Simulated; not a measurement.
# RbCl: vibrational heat capacity

RbCl in the cubic space group Fm3̄m, a = 6.377 Å. The phonons behind the curve were computed with LDA by density-functional perturbation theory on 4 × 4 × 4 wavevectors (a plane-wave cutoff of 420 eV and 8 × 8 × 8 k-points), at the computed lattice constants.

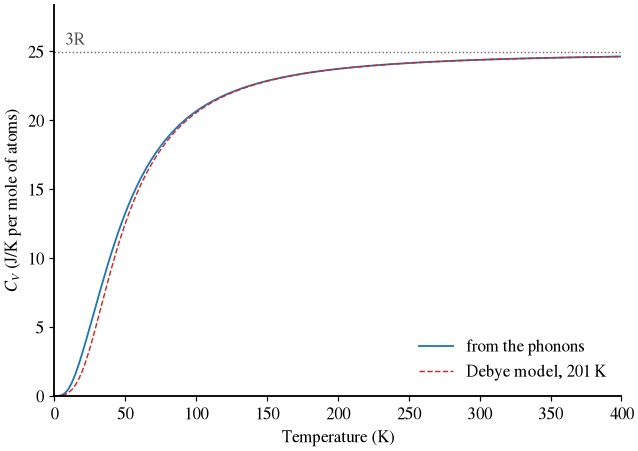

At 300 K the heat capacity is 24.4 J/K per mole of atoms, 98 % of the classical 3R = 24.9. It passes half of the classical value at 47 K. The highest phonon frequency is 183 cm⁻¹, which corresponds to 263 K: far below that temperature the stiffest modes are hardly excited. The dashed line is a Debye model with 201 K, taken from the second moment of the spectrum. It departs most near 28 K, where it is 1.6 J/K lower than the sum over the computed modes. The calculation is harmonic and at constant volume, so a measured heat capacity at constant pressure lies somewhat higher at high temperature.

Cost of the run (DFPT phonons, LDA, RbCl, 2 atoms, k-mesh 8×8×8, cutoff 420 eV, q-mesh 4×4×4): 60 s of wall time on 4 threads of Arm Neoverse V2, shared host.
